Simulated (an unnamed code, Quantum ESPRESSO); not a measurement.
# Mode couplings of Ta (Im-3m) in a second program, part 3 of 5

Each step names its level of theory.

So far, highest frequency, solved or plainly interpolated (cm⁻¹): step 4 (second program, linear response: Fermi–Dirac smearing of …) 141. The relaxed cell has a = 3.316 Å (conventional setting).

## 5. Matrix elements on the k mesh: PseudoDojo files, cutoff 789.13 eV, Fermi–Dirac smearing of 0.1 eV

The exported deformation potentials allow the same Gaussian double-delta sums that other programs print.

This step: DFT PBE, scalar-relativistic, plane waves, PseudoDojo norm-conserving pseudopotentials (unnamed code).

Input file input.yaml:

```yaml
crystal:
  lattice:
    - [-1.6578762672, 1.6578762672, 1.6578762672]
    - [1.6578762672, -1.6578762672, 1.6578762672]
    - [1.6578762672, 1.6578762672, -1.6578762672]
  atoms:
    - { symbol: Ta, position: [0.0, 0.0, 0.0] }
kpoints:
  mp_grid: { grid: [10, 10, 10] }
hamiltonian:
  xc: pbe
  pseudopotentials: { kind: nc, accuracy: standard }
scf:
  occupations: { method: fermi_dirac, width: 0.1 }
  n_extra_bands: 10
output:
  eigenvalues: true
basis:
  ecutwfc: 789.13
phonons:
  method: dfpt
  qmesh: [2, 2, 2]
  temperatures: { t_max: 1000, t_step: 50 }
  qpath:
    path:
      - [[0.0, 0.0, 0.0], [0.5, -0.5, 0.5], [0.0, 0.0, 0.5], [0.0, 0.0, 0.0], [0.25, 0.25, 0.25], [0.5, -0.5, 0.5]]
      - [[0.25, 0.25, 0.25], [0.0, 0.0, 0.5]]
    npoints: 10
  electron_phonon_deformation_potentials: { window_half_width: 2.5 }
```

Launch:

```bash
> dft run input.yaml --threads 4 --pin off --max-ram 12288MiB --backend cpu --events-out ev --progress --plain --runs-dir out
```

Numbers of over 12 decimals in the logs are rounded to 6 here.

The program printed:

```text
Warning: basis.ecutwfc = 789.13 eV is below the records' recommended 789.130201 eV, and the density's cutoff is lower with it unless basis.ecutrho_ratio is high enough to keep the records' density cutoff: compare with a run at a higher cutoff
[...]
Crystal: 1 atoms, lattice volume = 18.227 Å³
Basis set: ecut = 789.13 eV, 935 PW (Γ), exchange–correlation on 54×54×54 points (8 copies of the dense FFT grid, shifted against one another)
Bands: 17, of which v1, the nominal top of the filled ones, is band 7 counted from 1 (6 counted from 0)
Symmetry: 48 space group operations
k-points: 47 of 1000
[...]
SCF iter   1: F=—  HF=-1771.701387 eV  |F-HF|=—  |Δ(HF+E_count)|=         —  Δρ=4.21e-2  dr2=3.47e-1  ethr=3.10e-3  ⟨swp⟩=6.0  Hψ=4978  notcnv=0  defer=1
[...]
SCF iter   9: F=-1771.578275 eV  HF=-1771.578275 eV  |F-HF|=4.55e-13  |Δ(HF+E_count)|=  1.43e-11  Δρ=1.01e-7  dr2=3.90e-13  ethr=1.00e-12  ⟨swp⟩=12.1  Hψ=4512  notcnv=0
SCF 1 converged in 9 iterations: F = -1771.578275 eV  dr2 = 3.90e-13
NSCF: frozen V_eff on 47 k-points
WARN: eigensolver did not converge in 8 slots of this pass, the one above among them; of largest residual over every band (k=24): 1 band(s) unlocked (lowest unlocked band 16, counted from 0; max residual 4.67e-4 eV among the unlocked bands, 4.67e-4 eV over every band); of lowest unlocked band (k=5): band 16
[...]
DFPT response loops at q = (0, 0, 0) (fractional): preconditioner auto → Kerker (q_TF=auto, 2.579 Å⁻¹) (partly filled bands, converged f_vac=0.000); β = 1.00, the filter's whole step (`scf.mixing.beta` (0.50) is not read by the response loops under this deck's `scf.mixing.preconditioner`; to damp them name `kerker` or `kerker_dos`, under which they read `scf.mixing.beta`, and type it under 1.00, their step now; both keys bind the ground state too); Anderson in place of MSR1; while a model of the screening serves, it and β = 1 on shorter waves in the place of filter and β
[...]
SCF converged after 9 iterations
Free energy (F): -1771.578275 eV
[...]
Internal energy: -1771.536333 eV  (E = F + TS)
E sigma→0 (E₀):  -1771.557304 eV
Entropy (-TS):   -0.041941 eV (-41.941 meV/atom)
Fermi energy:    18.214430 eV
[...]
--- Band table (eV; the first three rows and the last of 47) ---
  k-point 0: bands = [... 3 lower, -14.9157, 10.3399, 18.9314, 18.9314, 18.9314, 22.1669, 22.1669, 32.7547, ... 6 higher]
  k-point 1: bands = [... 3 lower, -14.9163, 10.7719, 18.6566, 18.8312, 19.3596, 21.7722, 22.1709, 33.1197, ... 6 higher]
  k-point 2: bands = [... 3 lower, -14.9179, 11.9158, 18.0173, 18.3725, 20.6005, 21.4761, 22.2477, 33.4523, ... 6 higher]
  k-point 46: bands = [... 3 lower, -15.7038, 14.4748, 14.4748, 24.9376, 24.9376, 24.9376, 26.6822, 26.6822, ... 6 higher]
--- Phonons (Γ-DFPT): 1 representative perturbation + reference (Σ response iterations 2) ---
  ASR residual: 1.480e-4 → 0.000e0 eV/Å²; symmetrization residual: 8.132e-20 eV/Å²
  ASR residual per site (eV/Å²): 1.48e-4
  Γ frequencies (cm⁻¹): 0.00 0.00 0.00
--- Phonons (arbitrary-q DFPT): 3 irreducible q on the 2×2×2 mesh ---
  q = [0.0000, 0.0000, 0.0000] (star 1, of the zone-centre solve; hermiticity 1.44e-25, symmetrization 9.16e-16): -0.00 -0.00 -0.00
  q = [0.0000, 0.0000, -0.5000] (star 6, 2 solved perturbations in 342 linear systems a pass and spin channel, the states on 171 of 1000 k-point pairs; hermiticity 3.09e-14, symmetrization 1.14e-14): 84.52 131.27 146.49
  q = [-0.5000, -0.5000, -0.5000] (star 1, 1 solved perturbation in 88 linear systems a pass and spin channel, the states on 47 of 1000 k-point pairs; hermiticity 2.11e-14, symmetrization 2.06e-13): 157.01 157.01 157.01
  sum rule: each row above includes the acoustic sum rule's correction from the zone centre's row sums; it moved no ω² by more than (0.47 cm⁻¹)²
  mesh force constants: q→R imaginary residual 0.00e0; ASR residual 1.480e-4 → 0.000e0 eV/Å²; symmetrization residual 5.329e-15 eV/Å²
  interpolated dispersion: 62 rows × 3 modes
  density of states and harmonic sums: on the 26×26×26 q-mesh, interpolated from the force constants of a 2×2×2 supercell (no non-analytic term)
  largest difference from the sums on the solved wave vectors: F 7.64e-2 eV, S 1.09e-4 and C_V 3.23e-5 eV/K
  zero-point energy: 0.021842 eV/cell   skipped modes (ω ≤ 0): 3   left out of the sums: 5.69e-5 of the cell's modes: C_V's classical limit lies that fraction below 3 k_B per atom; for a crystal, a wire or a layer, F and S can be off by more, and a phonons.interpolated_qmesh denser along its periods is the remedy for the sampling
Electron–phonon deformation potentials of 2 wavevectors written to <dir>
```

Run time: 9.1 s. Hardware: 4 threads of Arm Neoverse V1, shared host; peak memory 1.1 GiB.

This step gave:

```
zero point energy                                                              : 0.02184 eV/cell
share of imaginary modes in the plain interpolation between solved wavevectors : 0
highest frequency, solved or plainly interpolated                              : 157.0 cm⁻¹
Debye temperature (second moment)                                              : 224 K
```

Allen's double-delta sum on the run's k mesh, delta = exp(-(x/sigma)^2)/(sigma sqrt(pi)); at the zone centre the sum is no linewidth. Double-delta sums:

| q1 | q2 | q3 | star | mode | omega (meV) | lambda_q, sigma 0.05 eV | lambda_q, sigma 0.1 eV | lambda_q, sigma 0.2 eV | lambda_q, sigma 0.3 eV | lambda_q, sigma 0.4 eV | half width at sigma 0.2 (meV) | <D²> at sigma 0.2 ((eV/Å)²) | nesting at sigma 0.2 (1/eV²) |
| --- | --- | --- | --- | --- | --- | --- | --- | --- | --- | --- | --- | --- | --- |
| 0 | 0 | -0.5 | 6 | 1 | 10.48 | 9.07e-5 | 0.04467 | 0.216 | 0.3562 | 0.3931 | 0.04399 | 1.517 | 0.3996 |
| 0 | 0 | -0.5 | 6 | 2 | 16.28 | 0.6649 | 0.7329 | 0.7284 | 0.7134 | 0.6321 | 0.3579 | 12.34 | 0.3996 |
| 0 | 0 | -0.5 | 6 | 3 | 18.16 | 4.39e-5 | 0.02191 | 0.08097 | 0.1057 | 0.108 | 0.04955 | 1.709 | 0.3996 |
| -0.5 | -0.5 | -0.5 | 1 | 1 | 19.47 | 0.005149 | 0.05624 | 0.1411 | 0.179 | 0.1854 | 0.09919 | 3.036 | 0.4501 |
| -0.5 | -0.5 | -0.5 | 1 | 2 | 19.47 | 0.005149 | 0.05624 | 0.1411 | 0.179 | 0.1854 | 0.09919 | 3.036 | 0.4501 |
| -0.5 | -0.5 | -0.5 | 1 | 3 | 19.47 | 0.005149 | 0.05624 | 0.1411 | 0.179 | 0.1854 | 0.09919 | 3.036 | 0.4501 |

Mean over the q mesh without its centre; few wavevectors enter, so none of the widths can be taken as converged. The coupling constant λ, lambda by Gaussian width:

| Gaussian width (eV) | coupling constant λ, lambda |
| --- | --- |
| 0.050 | 0.572 |
| 0.100 | 0.709 |
| 0.200 | 0.939 |
| 0.300 | 1.08 |
| 0.400 | 1.05 |

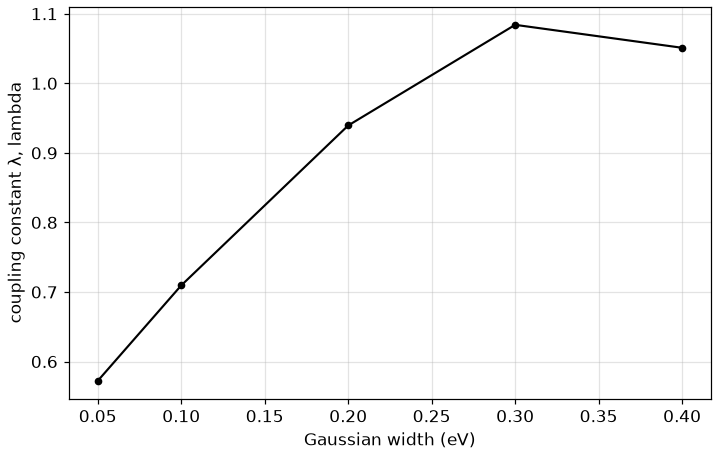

Coupling constant λ, lambda against Gaussian width.

Among the solved wavevectors the lowest mode, translations apart, is 84.5 cm⁻¹, so these are real on this k mesh.

[end of part 3 of 5]

[Logs are printed without paths, hosts, clocks, repeated set-up lines and the standing remarks that a program may print on its own settings, such as how far it seeks lower states.]

[Hosts, paths, dates, database ids (printed as entryN), source tags and the programs' standing remarks are cut or masked in the printed files.]

[This study's Quantum ESPRESSO runs used version 7.5.]
